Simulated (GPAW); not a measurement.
# Momentum dependence of losses in ZrSe₂

ZrSe₂ (space group P3̄m1, No. 164), with a = 3.798 Å and c = 6.192 Å. GPAW computed the loss function with PBE in the random-phase approximation, with local fields, on 9 × 9 × 5 k-points and with Lorentzian lines of 0.30 eV full width. Each curve belongs to one momentum that the fast electron hands over, and is widened by a Gaussian of 0.8 eV, much as a spectrometer would do.

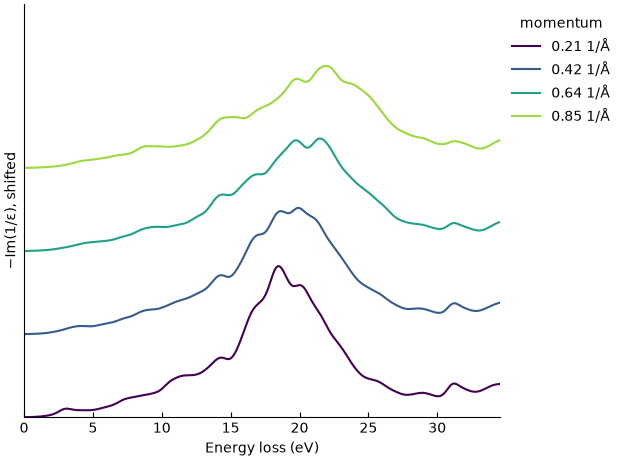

| momentum (1/Å) | highest point (eV) | its height |
| --- | --- | --- |
| 0.21 | 18.5 | 2.06 |
| 0.42 | 19.9 | 1.72 |
| 0.64 | 21.5 | 1.53 |
| 0.85 | 22.0 | 1.39 |

The highest point moves up with momentum, from 18.5 to 22.0 eV. Such a step can come from weight that passes from one maximum to another, rather than from one excitation that shifts. The momentum lies across the main axis.

Small ripples in the curves can come from the mesh.

Measured cost of this study's runs, whether or not they are used above (GPAW, PBE, ZrSe2, 3 atoms, cutoff 500 eV), all on 1 thread of Arm Neoverse V1, shared host:

| run | k-mesh | local-field cutoff | wall time |
| --- | --- | --- | --- |
| SCF | 9×9×4 | – | 22 s |
| states at fixed density | 9×9×5 | – | 3.3 min |
| loss spectrum | 9×9×5 | 50 eV | 1.8 min |

Each time is that of one step. Some steps read the files of earlier runs, which need not all be listed here.
